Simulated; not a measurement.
# Thermal expansion of NaF

Villiaumite (NaF, space group Fm3̄m, No. 225), a = 4.629 Å. Computed with PBEsol phonons from the program in the quasi-harmonic approximation.

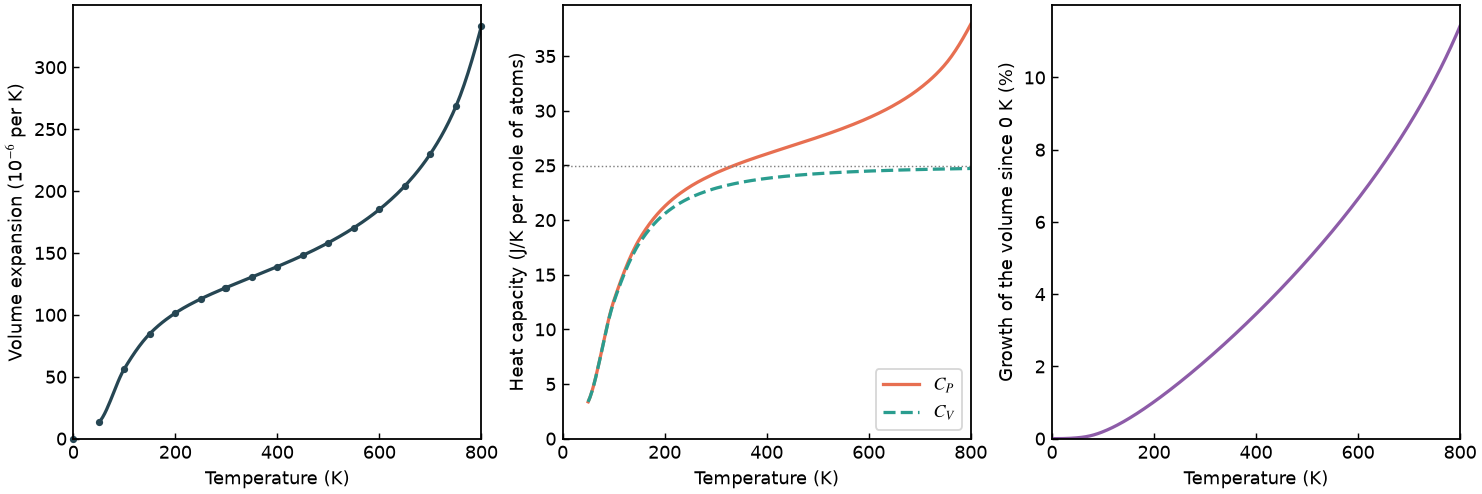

At 300 K the volume grows by 122.1 × 10⁻⁶ per kelvin, which is 40.7 × 10⁻⁶ for a length. At 800 K the heat capacity at constant pressure exceeds that at constant volume by 13.2 J/K per mole of atoms. From 0 to 800 K the volume grows by 11.42 % in all. These are quasi-harmonic values: phonons at several volumes, no other anharmonic effects.

Cost of the run (DFPT phonons and thermal expansion, PBEsol, NaF, 2 atoms, k-mesh 8×8×8, cutoff 487.2 eV, q-mesh 4×4×4): 3.1 min of wall time on 4 threads of AMD EPYC 9R14 (Zen 4), shared host.
